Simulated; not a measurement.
# Mo: single points about a listed cell

Aim: see how energy, forces, stress and gap of Mo answer to moves of single atoms, further strains and shifts, swapped elements, distortions that keep the symmetry, other functionals. Nothing is relaxed unless a step says so.

The COD entry's cell or inner coordinates are ideal or old and differ from later refinements, so a difference from it is no clean test against experiment.

Method: DFT PBE, scalar-relativistic, plane waves, PAW.

1 further run of the same task is left out (set aside as unsound or not needed).

## 1. The starting structure

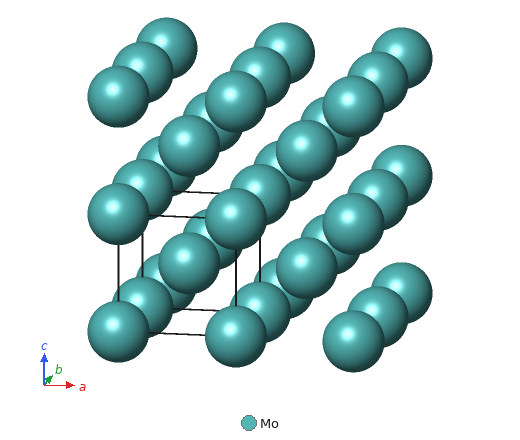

The starting structure, seen slightly off an axis (molybdenum teal). 2×2×2 cells are drawn. Atoms on the faces are drawn again on the opposite ones. The cell drawn here is the conventional one.

Structure file:

```
CELL_PARAMETERS angstrom
-1.57100 1.57100 1.57100
1.57100 -1.57100 1.57100
1.57100 1.57100 -1.57100
ATOMIC_POSITIONS crystal
Mo 0.00000 0.00000 0.00000
```

The structure comes from the Crystallography Open Database.

## 2. One element swapped, cell strained: Mo → Zr, first probe

Against the listed cell: Zr takes all sites of Mo, and lengths are scaled by 1.082 as a first guess of the size; strain xx, yy, zz, yz, xz, xy = -3.8, -3.8, -3.8, +0.0, +0.0, +0.0 %.

Contents of input.yaml:

```yaml
crystal:
  lattice:
    - [-1.6352768937, 1.6352768937, 1.6352768937]
    - [1.6352768937, -1.6352768937, 1.6352768937]
    - [1.6352768937, 1.6352768937, -1.6352768937]
  atoms:
    - { symbol: Zr, position: [0.0, 0.0, 0.0] }
basis:
  ecutwfc: 420
kpoints:
  mp_grid: { grid: [8, 8, 8] }
hamiltonian:
  xc: pbe
scf:
  occupations: { method: gaussian, width: 0.1 }
output:
  forces: true
  stress: true
  eigenvalues: true
```

Log:

```text
Warning: RAYON_NUM_THREADS=1 ignored (pool sized by the plan → 1); use --threads N
Engine: dft, x86_64-unknown-linux-gnu
Pseudopotentials: kind: paw
Pseudopotential: Zr, paw, valence charge 12, recommended cutoff 420 eV (normal), Zr.paw
Functional definition: PBE
  parameter kappa = 0.804
  parameter beta = 0.06672455060314922
  exchange = pbe_x(kappa = kappa, mu = beta*pi^2/3)
  correlation = pbe_c(beta = beta)
Crystal: 1 atoms, lattice volume = 17.492 Å³
Basis set: ecut = 420 eV, 321 PW (Γ), exchange–correlation on 40×40×40 points (8 copies of the dense FFT grid, shifted against one another)
Bands: 10, of which v1, the nominal top of the filled ones, is band 6 counted from 1 (5 counted from 0)
Symmetry: 48 space group operations
Space group: Im-3m (ITA 229), of the structure as read, at distance tolerance 2.6e-5 Å
k-points: 29 of 512
Non-local potential: Zr, projectors of the file, l = 0: 3, l = 1: 2, l = 2: 2, l = 3: 2
PAW form: soft (Blöchl's): semilocal exchange-correlation on the pseudo side does not see the compensation charge
PAW one-centre angular grid: Zr, 590 points (default); XC on 64 Gauss nodes
Initial density: superposition of atomic densities (neutral atoms: chi_scale 0, normalization atom), corrected by the library's trained network
Initial wavefunctions: pseudopotential atomic-orbital guess
Functional: x = pbe(κ = 0.804, μ = 0.2195149727645171), c = pbe(β = 0.06672455060314922)
SCF iter   1: F=—  HF=-4183.242921 eV  |F-HF|=—  |Δ(HF+E_count)|=         —  Δρ=3.81e-3  dr2=1.23e-3  ethr=1.77e-3  ⟨swp⟩=5.0  Hψ=1635  notcnv=0
preconditioner: auto → none  [metal: Δε(μ)=0.015 eV  Ē_g=21.061 eV  σ=0.100 eV  W_gap=0.08  n_scr=0 (ndim 8)  ℏωp=28.1 eV  f_vac=0.000  D(μ)=2.65/eV (n_scr^D=42)]
SCF iter   2: F=—  HF=-4183.244494 eV  |F-HF|=—  |Δ(HF+E_count)|=   1.57e-3  Δρ=1.81e-3  dr2=2.35e-4  ethr=1.03e-5  ⟨swp⟩=1.5  Hψ=550  notcnv=0
SCF iter   3: F=—  HF=-4183.244542 eV  |F-HF|=—  |Δ(HF+E_count)|=   4.76e-5  Δρ=1.46e-4  dr2=2.70e-6  ethr=1.96e-6  ⟨swp⟩=1.0  Hψ=287  notcnv=0
SCF iter   4: F=—  HF=-4183.244541 eV  |F-HF|=—  |Δ(HF+E_count)|=   3.98e-7  Δρ=3.86e-5  dr2=7.09e-8  ethr=2.25e-8  ⟨swp⟩=2.1  Hψ=423  notcnv=0
iter 5 did not close the SCF: its close was put off for the readings that it lacked (scf_convergence_deferred on its scf_iter line)
SCF iter   5: F=-4183.244541 eV  HF=-4183.244541 eV  |F-HF|=7.91e-11  |Δ(HF+E_count)|=   1.36e-8  Δρ=2.26e-6  dr2=2.65e-10  ethr=5.91e-10  ⟨swp⟩=2.2  Hψ=382  notcnv=0
SCF iter   6: F=-4183.244541 eV  HF=-4183.244541 eV  |F-HF|=9.09e-12  |Δ(HF+E_count)|=  3.64e-11  Δρ=3.67e-7  dr2=4.05e-12  ethr=2.21e-12  ⟨swp⟩=1.2  Hψ=906  notcnv=0
SCF 1 converged in 6 iterations: F = -4183.244541 eV  dr2 = 4.05e-12
SCF converged after 6 iterations
Free energy (F): -4183.244541 eV
Harris-Foulkes:  -4183.244541 eV  (|F-HF|=9.09e-12)
Internal energy: -4183.231307 eV  (E = F + TS)
E sigma→0 (E₀):  -4183.237924 eV
Entropy (-TS):   -0.013235 eV (-13.235 meV/atom)
Fermi energy:    19.093200 eV
--- Per-component energies (eV) ---
  E_band       = -30.808147
  E_kinetic    = 342.167144
  E_local      = -490.495735  (includes V_loc(G=0)·N_el)
  E_nonlocal   = 82.597658
  E_hartree    = 155.794693
  E_xc         = -164.567437
  E_vxc        = -194.955805  (∫ρ·V_xc dr)
  E_paw        = -2955.080721  (= ΣΔE_a)
  E_vpaw       = -81.710819  (= ΣTr[D̂ρ^β])
  E_aug_tail   = 0.000026  (compensation charges beyond the density's cutoff)
  E_ewald      = -1153.646933
  E_smearing   = -0.013235  (= −TS)
  E_closure    = -0.000000  (closes the sum)
  Σ components = -4183.244541   (vs F -4183.244541, Δ=0.00e0)
--- Forces (eV/Å), atoms counted from 1 ---
  atom   1  Zr     0.00000000    -0.00000000     0.00000000
  max |Σ_I F_I| component: 2.05e-32 eV/Å
--- Stress (GPa, compression-positive) ---
       33.658414      -0.000000       0.000000
       -0.000000      33.658414       0.000000
       -0.000000      -0.000000      33.658414
  P = ⅓ Tr σ = 33.6584 GPa (336.584 kbar)
--- Band table (eV; the first three rows and the last of 29) ---
  k-point 0: bands = ["-29.1678", "-6.0140", "-6.0140", "-6.0140", "13.3920", "20.1424", "20.1424", "20.1424", "23.4593", "23.4593"]
  k-point 1: bands = ["-29.1019", "-6.3845", "-6.1206", "-6.0194", "14.1048", "19.6503", "19.9223", "20.8731", "22.8206", "23.4381"]
  k-point 2: bands = ["-28.9392", "-7.2176", "-6.3690", "-6.0328", "15.4327", "18.6809", "19.4622", "22.8947", "22.9264", "23.6010"]
  k-point 28: bands = ["-28.3864", "-7.5167", "-7.5167", "-7.5167", "14.9643", "14.9643", "26.6326", "26.6326", "26.6326", "28.8938"]
```

It took 0.31 s on 1 thread of an x86-64 CPU, shared host; peak memory 0.32 GiB.

## 3. One element swapped, cell strained: Mo → Zr

Edit input.yaml of step 2 so:

```diff
@@ -10,3 +10,3 @@
 kpoints:
-  mp_grid: { grid: [8, 8, 8] }
+  mp_grid: { grid: [18, 18, 18] }
 hamiltonian:
```

Log:

```text
Warning: RAYON_NUM_THREADS=1 ignored (pool sized by the plan → 1); use --threads N
[... 8 set-up lines as earlier in the session ...]
Crystal: 1 atoms, lattice volume = 17.492 Å³
Basis set: ecut = 420 eV, 321 PW (Γ), exchange–correlation on 40×40×40 points (8 copies of the dense FFT grid, shifted against one another)
Bands: 10, of which v1, the nominal top of the filled ones, is band 6 counted from 1 (5 counted from 0)
[... 2 set-up lines as earlier in the session ...]
k-points: 195 of 5832
[... 6 set-up lines as earlier in the session ...]
SCF iter   1: F=—  HF=-4183.267780 eV  |F-HF|=—  |Δ(HF+E_count)|=         —  Δρ=2.80e-3  dr2=4.26e-4  ethr=1.77e-3  ⟨swp⟩=5.0  Hψ=11019  notcnv=0
preconditioner: auto → none  [metal: Δε(μ)=0.034 eV  Ē_g=20.959 eV  σ=0.100 eV  W_gap=0.19  n_scr=0 (ndim 8)  ℏωp=28.1 eV  f_vac=0.000  D(μ)=0.99/eV (n_scr^D=12)]
SCF iter   2: F=—  HF=-4183.269545 eV  |F-HF|=—  |Δ(HF+E_count)|=   1.77e-3  Δρ=1.34e-3  dr2=9.67e-5  ethr=3.55e-6  ⟨swp⟩=2.2  Hψ=4152  notcnv=0
SCF iter   3: F=—  HF=-4183.269629 eV  |F-HF|=—  |Δ(HF+E_count)|=   8.41e-5  Δρ=5.88e-5  dr2=1.91e-7  ethr=8.06e-7  ⟨swp⟩=2.0  Hψ=2318  notcnv=0
iter 4 did not close the SCF: its close was put off for the readings that it lacked (scf_convergence_deferred on its scf_iter line)
SCF iter   4: F=-4183.269629 eV  HF=-4183.269629 eV  |F-HF|=1.93e-9  |Δ(HF+E_count)|=   2.96e-8  Δρ=5.92e-6  dr2=2.37e-9  ethr=1.59e-9  ⟨swp⟩=2.6  Hψ=3039  notcnv=0
iter 5 did not close the SCF: its close was put off for the readings that it lacked (scf_convergence_deferred on its scf_iter line)
SCF iter   5: F=-4183.269629 eV  HF=-4183.269629 eV  |F-HF|=8.37e-11  |Δ(HF+E_count)|=   1.67e-9  Δρ=8.88e-7  dr2=1.01e-10  ethr=1.97e-11  ⟨swp⟩=2.5  Hψ=3088  notcnv=0
SCF iter   6: F=-4183.269629 eV  HF=-4183.269629 eV  |F-HF|=1.82e-12  |Δ(HF+E_count)|=  6.37e-11  Δρ=1.54e-7  dr2=6.48e-13  ethr=1.00e-12  ⟨swp⟩=1.1  Hψ=5963  notcnv=0
SCF 1 converged in 6 iterations: F = -4183.269629 eV  dr2 = 6.48e-13
SCF converged after 6 iterations
Free energy (F): -4183.269629 eV
Harris-Foulkes:  -4183.269629 eV  (|F-HF|=1.82e-12)
Internal energy: -4183.264696 eV  (E = F + TS)
E sigma→0 (E₀):  -4183.267163 eV
Entropy (-TS):   -0.004933 eV (-4.933 meV/atom)
Fermi energy:    18.935094 eV
--- Per-component energies (eV) ---
  E_band       = -31.050760
  E_kinetic    = 342.161702
  E_local      = -490.191586  (includes V_loc(G=0)·N_el)
  E_nonlocal   = 82.482142
  E_hartree    = 155.589668
  E_xc         = -164.605030
  E_vxc        = -194.996589  (∫ρ·V_xc dr)
  E_paw        = -2955.054684  (= ΣΔE_a)
  E_vpaw       = -81.685787  (= ΣTr[D̂ρ^β])
  E_aug_tail   = 0.000026  (compensation charges beyond the density's cutoff)
  E_ewald      = -1153.646933
  E_smearing   = -0.004933  (= −TS)
  E_closure    = 0.000000  (closes the sum)
  Σ components = -4183.269629   (vs F -4183.269629, Δ=0.00e0)
--- Forces (eV/Å), atoms counted from 1 ---
  atom   1  Zr     0.00000000    -0.00000000    -0.00000000
  max |Σ_I F_I| component: 4.52e-32 eV/Å
--- Stress (GPa, compression-positive) ---
       35.499316       0.000000       0.000000
       -0.000000      35.499316       0.000000
       -0.000000      -0.000000      35.499316
  P = ⅓ Tr σ = 35.4993 GPa (354.993 kbar)
--- Band table (eV; the first three rows and the last of 195) ---
  k-point 0: bands = ["-29.1920", "-6.0371", "-6.0371", "-6.0371", "13.3895", "20.1293", "20.1293", "20.1293", "23.4480", "23.4480"]
  k-point 1: bands = ["-29.1785", "-6.1147", "-6.0592", "-6.0382", "13.5395", "20.0221", "20.0970", "20.2754", "23.2566", "23.4394"]
  k-point 2: bands = ["-29.1395", "-6.3339", "-6.1223", "-6.0414", "13.9623", "19.7313", "19.9653", "20.7082", "22.8867", "23.4270"]
  k-point 194: bands = ["-28.4115", "-7.5381", "-7.5381", "-7.5381", "14.9593", "14.9593", "26.6145", "26.6145", "26.6145", "28.8887"]
```

Run time: 1.1 s. Hardware: 1 thread of an x86-64 CPU, shared host; peak memory 0.37 GiB.

## 4. One element swapped, cell strained: Mo → Rh, first probe

Against the listed cell: Rh takes all sites of Mo, and lengths are scaled by 0.953 as a first guess of the size; strain xx, yy, zz, yz, xz, xy = +0.9, +0.9, +0.9, +0.0, +0.0, +0.0 %.

Contents of input.yaml:

```yaml
crystal:
  lattice:
    - [-1.5109537277, 1.5109537277, 1.5109537277]
    - [1.5109537277, -1.5109537277, 1.5109537277]
    - [1.5109537277, 1.5109537277, -1.5109537277]
  atoms:
    - { symbol: Rh, position: [0.0, 0.0, 0.0] }
basis:
  ecutwfc: 420
kpoints:
  mp_grid: { grid: [8, 8, 8] }
hamiltonian:
  xc: pbe
scf:
  occupations: { method: gaussian, width: 0.1 }
output:
  forces: true
  stress: true
  eigenvalues: true
```

Log:

```text
[... 29 lines left out ...]
SCF 1 converged in 6 iterations: F = -6402.511143 eV  dr2 = 1.36e-9
SCF converged after 6 iterations
Free energy (F): -6402.511143 eV
Harris-Foulkes:  -6402.511143 eV  (|F-HF|=7.59e-10)
Internal energy: -6402.498784 eV  (E = F + TS)
E sigma→0 (E₀):  -6402.504963 eV
Entropy (-TS):   -0.012359 eV (-12.359 meV/atom)
Fermi energy:    22.107873 eV
--- Per-component energies (eV) ---
  E_band       = -84.426073
  E_kinetic    = 574.485825
  E_local      = -1570.964157  (includes V_loc(G=0)·N_el)
  E_nonlocal   = 355.849293
  E_hartree    = 553.401583
  E_xc         = -221.992086
  E_vxc        = -278.694252  (∫ρ·V_xc dr)
  E_paw        = -3587.468606  (= ΣΔE_a)
  E_vpaw       = -271.908159  (= ΣTr[D̂ρ^β])
  E_aug_tail   = 0.000888  (compensation charges beyond the density's cutoff)
  E_ewald      = -2505.811525
  E_smearing   = -0.012359  (= −TS)
  E_closure    = -0.000000  (closes the sum)
  Σ components = -6402.511143   (vs F -6402.511143, Δ=0.00e0)
--- Forces (eV/Å), atoms counted from 1 ---
  atom   1  Rh     0.00000000    -0.00000000     0.00000000
  max |Σ_I F_I| component: 3.29e-32 eV/Å
--- Stress (GPa, compression-positive) ---
       12.542768      -0.000000       0.000000
        0.000000      12.542768       0.000000
        0.000000       0.000000      12.542768
  P = ⅓ Tr σ = 12.5428 GPa (125.428 kbar)
--- Band table (eV; the first three rows and the last of 29) ---
  k-point 0: bands = ["-56.4168", "-23.8935", "-23.8935", "-23.8935", "14.3663", "19.1555", "19.1555", "19.1555", "21.6540", "21.6540", "40.3813", "40.3813", "40.3813"]
  k-point 1: bands = ["-56.3991", "-24.0055", "-23.9306", "-23.8936", "15.0032", "18.8989", "19.1438", "19.6822", "21.3785", "21.6758", "40.5295", "40.5356", "41.2998"]
  k-point 2: bands = ["-56.3561", "-24.2706", "-24.0192", "-23.8937", "16.2710", "18.3272", "19.3904", "21.1087", "21.2344", "21.7697", "38.5184", "39.4412", "43.6965"]
  k-point 28: bands = ["-56.2049", "-24.4256", "-24.4256", "-24.4256", "16.1685", "16.1685", "23.2417", "23.2417", "23.2417", "31.6738", "31.6738", "31.6738", "41.4353"]
```

It took 0.31 s on 1 thread of an x86-64 CPU, shared host; peak memory 0.31 GiB.

## 5. One element swapped, cell strained: Mo → Rh

Edit input.yaml of step 4 so:

```diff
@@ -10,3 +10,3 @@
 kpoints:
-  mp_grid: { grid: [8, 8, 8] }
+  mp_grid: { grid: [20, 20, 20] }
 hamiltonian:
@@ -19 +19,2 @@
   eigenvalues: true
+  populations: true
```

Log:

```text
Warning: RAYON_NUM_THREADS=1 ignored (pool sized by the plan → 1); use --threads N
[... 2 set-up lines as earlier in the session ...]
Pseudopotential: Rh, paw, valence charge 17, recommended cutoff 420 eV (normal), Rh.paw
[... 5 set-up lines as earlier in the session ...]
Crystal: 1 atoms, lattice volume = 13.798 Å³
Basis set: ecut = 420 eV, 249 PW (Γ), exchange–correlation on 36×36×36 points (8 copies of the dense FFT grid, shifted against one another)
Bands: 13, of which v1, the nominal top of the filled ones, is band 9 counted from 1 (8 counted from 0)
[... 1 set-up line as earlier in the session ...]
Space group: Im-3m (ITA 229), of the structure as read, at distance tolerance 2.4e-5 Å
k-points: 256 of 8000
Non-local potential: Rh, projectors of the file, l = 0: 3, l = 1: 2, l = 2: 2, l = 3: 1
[... 1 set-up line as earlier in the session ...]
PAW one-centre angular grid: Rh, 590 points (default); XC on 64 Gauss nodes
[... 3 set-up lines as earlier in the session ...]
SCF iter   1: F=—  HF=-6402.517456 eV  |F-HF|=—  |Δ(HF+E_count)|=         —  Δρ=3.18e-3  dr2=4.28e-4  ethr=1.77e-3  ⟨swp⟩=4.9  Hψ=18167  notcnv=0
preconditioner: auto → none  [metal: Δε(μ)=0.015 eV  Ē_g=13.892 eV  σ=0.100 eV  W_gap=0.08  n_scr=0 (ndim 8)  ℏωp=30.0 eV  f_vac=0.000  D(μ)=2.52/eV (n_scr^D=42)]
SCF iter   2: F=—  HF=-6402.517788 eV  |F-HF|=—  |Δ(HF+E_count)|=   3.32e-4  Δρ=1.64e-3  dr2=9.37e-5  ethr=2.52e-6  ⟨swp⟩=2.6  Hψ=7264  notcnv=0
SCF iter   3: F=—  HF=-6402.517857 eV  |F-HF|=—  |Δ(HF+E_count)|=   6.89e-5  Δρ=8.62e-4  dr2=1.93e-5  ethr=5.51e-7  ⟨swp⟩=2.2  Hψ=4518  notcnv=0
SCF iter   4: F=—  HF=-6402.517891 eV  |F-HF|=—  |Δ(HF+E_count)|=   3.38e-5  Δρ=3.15e-4  dr2=2.99e-6  ethr=1.14e-7  ⟨swp⟩=2.3  Hψ=4194  notcnv=0
SCF iter   5: F=—  HF=-6402.517896 eV  |F-HF|=—  |Δ(HF+E_count)|=   4.75e-6  Δρ=6.23e-5  dr2=1.96e-7  ethr=1.76e-8  ⟨swp⟩=2.1  Hψ=4266  notcnv=0
SCF iter   6: F=-6402.517896 eV  HF=-6402.517896 eV  |F-HF|=1.29e-9  |Δ(HF+E_count)|=   1.35e-7  Δρ=4.97e-6  dr2=6.06e-10  ethr=5.88e-10  ⟨swp⟩=5.2  Hψ=12627  notcnv=0
SCF 1 converged in 6 iterations: F = -6402.517896 eV  dr2 = 6.06e-10
SCF converged after 6 iterations
Free energy (F): -6402.517896 eV
Harris-Foulkes:  -6402.517896 eV  (|F-HF|=1.29e-9)
Internal energy: -6402.505282 eV  (E = F + TS)
E sigma→0 (E₀):  -6402.511589 eV
Entropy (-TS):   -0.012614 eV (-12.614 meV/atom)
Fermi energy:    22.109604 eV
--- Per-component energies (eV) ---
  E_band       = -84.348362
  E_kinetic    = 574.530172
  E_local      = -1571.110250  (includes V_loc(G=0)·N_el)
  E_nonlocal   = 355.864390
  E_hartree    = 553.495795
  E_xc         = -221.995276
  E_vxc        = -278.698557  (∫ρ·V_xc dr)
  E_paw        = -3587.479476  (= ΣΔE_a)
  E_vpaw       = -271.926936  (= ΣTr[D̂ρ^β])
  E_aug_tail   = 0.000887  (compensation charges beyond the density's cutoff)
  E_ewald      = -2505.811525
  E_smearing   = -0.012614  (= −TS)
  E_closure    = -0.000000  (closes the sum)
  Σ components = -6402.517896   (vs F -6402.517896, Δ=0.00e0)
--- Forces (eV/Å), atoms counted from 1 ---
  atom   1  Rh     0.00000000    -0.00000000     0.00000000
  max |Σ_I F_I| component: 4.31e-32 eV/Å
--- Stress (GPa, compression-positive) ---
       12.450341      -0.000000      -0.000000
        0.000000      12.450341      -0.000000
        0.000000       0.000000      12.450341
  P = ⅓ Tr σ = 12.4503 GPa (124.503 kbar)
--- Band table (eV; the first three rows and the last of 256) ---
  k-point 0: bands = ["-56.4099", "-23.8870", "-23.8870", "-23.8870", "14.3665", "19.1619", "19.1619", "19.1619", "21.6558", "21.6558", "40.3813", "40.3813", "40.3813"]
  k-point 1: bands = ["-56.4070", "-23.9058", "-23.8932", "-23.8870", "14.4733", "19.1181", "19.1615", "19.2478", "21.5994", "21.6587", "40.4281", "40.4435", "40.5327"]
  k-point 2: bands = ["-56.3984", "-23.9602", "-23.9112", "-23.8871", "14.7829", "18.9930", "19.1560", "19.5017", "21.4595", "21.6689", "40.5163", "40.5446", "40.9763"]
  k-point 255: bands = ["-56.1980", "-24.4192", "-24.4192", "-24.4192", "16.1691", "16.1691", "23.2489", "23.2489", "23.2489", "31.6754", "31.6754", "31.6754", "41.4349"]
--- Löwdin populations: 1 site ---
  site symbol       q [e]
     0     Rh     16.9028
  spilling = 0.005716 (of n_electrons = 17.000000)
```

Run time: 1.7 s. Hardware: 1 thread of an x86-64 CPU, shared host; peak memory 0.37 GiB.

By site:

```tsv
atom	Löwdin electrons
Rh1	16.90
```

## 6. A change within the space group

Against the listed cell: strain xx, yy, zz, yz, xz, xy = +0.3, +0.3, +0.3, +0.0, +0.0, +0.0 %.

Contents of input.yaml:

```yaml
crystal:
  lattice:
    - [-1.57554019, 1.57554019, 1.57554019]
    - [1.57554019, -1.57554019, 1.57554019]
    - [1.57554019, 1.57554019, -1.57554019]
  atoms:
    - { symbol: Mo, position: [0.0, 0.0, 0.0] }
basis:
  ecutwfc: 420
kpoints:
  mp_grid: { grid: [18, 18, 18] }
hamiltonian:
  xc: pbe
scf:
  occupations: { method: gaussian, width: 0.1 }
output:
  forces: true
  stress: true
  eigenvalues: true
```

Log:

```text
Warning: RAYON_NUM_THREADS=1 ignored (pool sized by the plan → 1); use --threads N
[... 2 set-up lines as earlier in the session ...]
Pseudopotential: Mo, paw, valence charge 14, recommended cutoff 420 eV (normal), Mo.paw
[... 5 set-up lines as earlier in the session ...]
Crystal: 1 atoms, lattice volume = 15.644 Å³
Basis set: ecut = 420 eV, 321 PW (Γ), exchange–correlation on 40×40×40 points (8 copies of the dense FFT grid, shifted against one another)
Bands: 11, of which v1, the nominal top of the filled ones, is band 7 counted from 1 (6 counted from 0)
[... 1 set-up line as earlier in the session ...]
Space group: Im-3m (ITA 229), of the structure as read, at distance tolerance 2.5e-5 Å
k-points: 195 of 5832
Non-local potential: Mo, projectors of the file, l = 0: 3, l = 1: 2, l = 2: 2, l = 3: 1
[... 1 set-up line as earlier in the session ...]
PAW one-centre angular grid: Mo, 590 points (default); XC on 64 Gauss nodes
[... 3 set-up lines as earlier in the session ...]
SCF iter   1: F=—  HF=-4956.020403 eV  |F-HF|=—  |Δ(HF+E_count)|=         —  Δρ=2.85e-3  dr2=6.43e-4  ethr=1.77e-3  ⟨swp⟩=5.0  Hψ=12515  notcnv=0
preconditioner: auto → none  [metal: Δε(μ)=0.023 eV  Ē_g=8.325 eV  σ=0.100 eV  W_gap=0.13  n_scr=0 (ndim 8)  ℏωp=23.0 eV  f_vac=0.000  D(μ)=0.52/eV (n_scr^D=0)]
SCF iter   2: F=—  HF=-4956.020345 eV  |F-HF|=—  |Δ(HF+E_count)|=   5.87e-5  Δρ=1.40e-3  dr2=1.15e-4  ethr=4.59e-6  ⟨swp⟩=2.7  Hψ=4834  notcnv=0
SCF iter   3: F=—  HF=-4956.020357 eV  |F-HF|=—  |Δ(HF+E_count)|=   1.26e-5  Δρ=3.01e-4  dr2=1.01e-5  ethr=8.22e-7  ⟨swp⟩=2.0  Hψ=3484  notcnv=0
SCF iter   4: F=—  HF=-4956.020356 eV  |F-HF|=—  |Δ(HF+E_count)|=   9.29e-7  Δρ=5.76e-5  dr2=1.79e-7  ethr=7.22e-8  ⟨swp⟩=2.1  Hψ=2697  notcnv=0
iter 5 did not close the SCF: its close was put off for the readings that it lacked (scf_convergence_deferred on its scf_iter line)
SCF iter   5: F=-4956.020356 eV  HF=-4956.020356 eV  |F-HF|=3.34e-8  |Δ(HF+E_count)|=   7.25e-9  Δρ=2.76e-5  dr2=4.60e-8  ethr=1.28e-9  ⟨swp⟩=2.0  Hψ=3493  notcnv=0
SCF iter   6: F=-4956.020356 eV  HF=-4956.020356 eV  |F-HF|=3.68e-9  |Δ(HF+E_count)|=   1.71e-8  Δρ=1.00e-5  dr2=5.32e-9  ethr=3.29e-10  ⟨swp⟩=2.2  Hψ=7543  notcnv=0
SCF 1 converged in 6 iterations: F = -4956.020356 eV  dr2 = 5.32e-9
SCF converged after 6 iterations
Free energy (F): -4956.020356 eV
Harris-Foulkes:  -4956.020356 eV  (|F-HF|=3.68e-9)
Internal energy: -4956.017786 eV  (E = F + TS)
E sigma→0 (E₀):  -4956.019071 eV
Entropy (-TS):   -0.002570 eV (-2.570 meV/atom)
Fermi energy:    21.105693 eV
--- Per-component energies (eV) ---
  E_band       = -55.120437
  E_kinetic    = 441.021746
  E_local      = -784.377823  (includes V_loc(G=0)·N_el)
  E_nonlocal   = 142.602113
  E_hartree    = 259.360058
  E_xc         = -183.628082
  E_vxc        = -229.197656  (∫ρ·V_xc dr)
  E_paw        = -3201.218370  (= ΣΔE_a)
  E_vpaw       = -143.887402  (= ΣTr[D̂ρ^β])
  E_aug_tail   = 0.000041  (compensation charges beyond the density's cutoff)
  E_ewald      = -1629.777469
  E_smearing   = -0.002570  (= −TS)
  E_closure    = -0.000000  (closes the sum)
  Σ components = -4956.020356   (vs F -4956.020356, Δ=0.00e0)
--- Forces (eV/Å), atoms counted from 1 ---
  atom   1  Mo    -0.00000000    -0.00000000     0.00000000
  max |Σ_I F_I| component: 7.60e-32 eV/Å
--- Stress (GPa, compression-positive) ---
        2.354861      -0.000000      -0.000000
        0.000000       2.354861       0.000000
        0.000000       0.000000       2.354861
  P = ⅓ Tr σ = 2.3549 GPa (23.549 kbar)
--- Band table (eV; the first three rows and the last of 195) ---
  k-point 0: bands = ["-40.1968", "-13.4583", "-13.4583", "-13.4583", "13.8610", "19.7231", "19.7231", "19.7231", "22.7433", "22.7433", "35.7782"]
  k-point 1: bands = ["-40.1890", "-13.5034", "-13.4722", "-13.4586", "13.9979", "19.6458", "19.7110", "19.8514", "22.6278", "22.7453", "35.8806"]
  k-point 2: bands = ["-40.1666", "-13.6323", "-13.5121", "-13.4596", "14.3886", "19.4310", "19.6572", "20.2308", "22.3732", "22.7564", "36.1262"]
  k-point 194: bands = ["-39.7479", "-14.4204", "-14.4204", "-14.4204", "15.6573", "15.6573", "25.0568", "25.0568", "25.0568", "30.1300", "30.1300"]
```

It took 1 s on 1 thread of an x86-64 CPU, shared host; peak memory 0.36 GiB.

(Part 1 of 2 ends here.)
